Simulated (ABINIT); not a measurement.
# BeTe: electron bands

BeTe in the cubic space group F4̄3m, with a = 5.540 Å. The plot shows bands computed with LDA in ABINIT (a plane-wave cutoff of 1034 eV). Dots are the computed points. Zero is the top of the valence band.

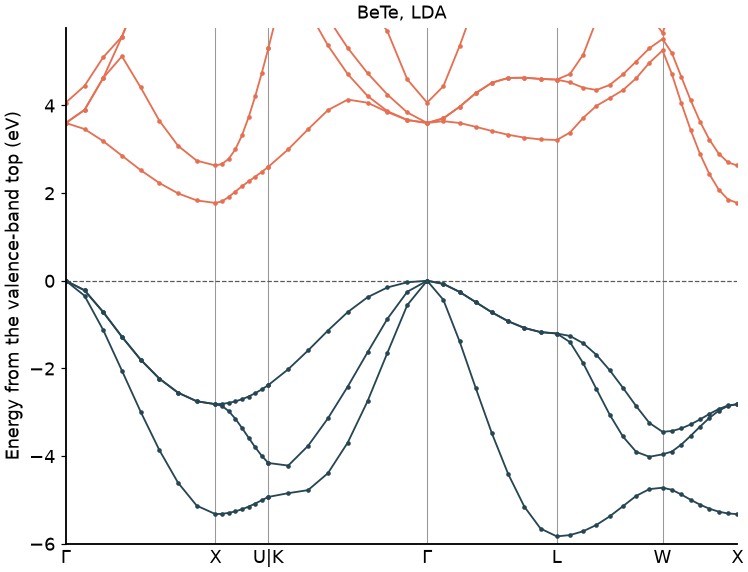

Along this path the valence-band top lies at Γ and the conduction-band bottom at X. That makes an indirect gap of 1.77 eV. Vertical transitions start at 3.60 eV, at Γ. The uppermost set of filled bands, three in number, spans 5.8 eV on these lines. LDA as a rule gives too small a gap, so the measured one is probably larger. Spin–orbit coupling is left out; with Te in the crystal it would split and shift some of these bands, gaps included.

```
point  highest filled (eV)  lowest empty (eV)  difference (eV)
    Γ                 0.00               3.60             3.60
    X                −2.82               1.77             4.59
    U                −2.38               2.60             4.98
    K                −2.38               2.60             4.98
    L                −1.20               3.21             4.42
    W                −3.45               5.26             8.70
```

Wall times in the study that this comes from, which may hold more runs than are used here (ABINIT, LDA, BeTe, 2 atoms, cutoff 38 Ha), all on 4 MPI ranks of Arm Neoverse V1, shared host:

| run | k-mesh | wall time |
| --- | --- | --- |
| SCF | 6×6×6 | 9.6 s |
| bands | – | 13 s |

Each time is that of one step. Some steps read the files of earlier runs, which need not all be listed here.
